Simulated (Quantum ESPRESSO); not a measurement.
# The crystal structure of TiSe

TiSe in the hexagonal space group P6₃/mmc; a = 3.419 Å and c = 6.813 Å. This is the relaxed structure, by PBE in Quantum ESPRESSO.

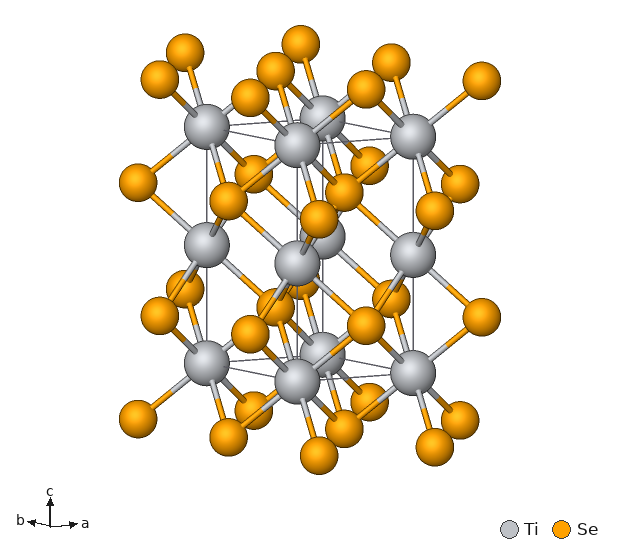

Thin lines mark the conventional cell. Atoms beyond the cell are drawn where they complete the neighbours of those inside.

**How many Se atoms surround each Ti, and how are they arranged?** Six Se, at the corners of a distorted octahedron, 2.61 Å away.

**And seen from Se: to which atoms is it bound?** To six Ti.

**Which formula do these two numbers give?** Each Ti has 6 bonds to Se and each Se has 6 to Ti, so there is 6/6 = 1 Se for each Ti: TiSe.

Measured cost: 2.2 min on 4 MPI ranks of Arm Neoverse N1, shared host (Quantum ESPRESSO's pw.x, cell relaxation, PBE, TiSe, 4 atoms, k-mesh 9×9×5, cutoff 544.2 eV).

[This study's Quantum ESPRESSO runs used version 7.5.]
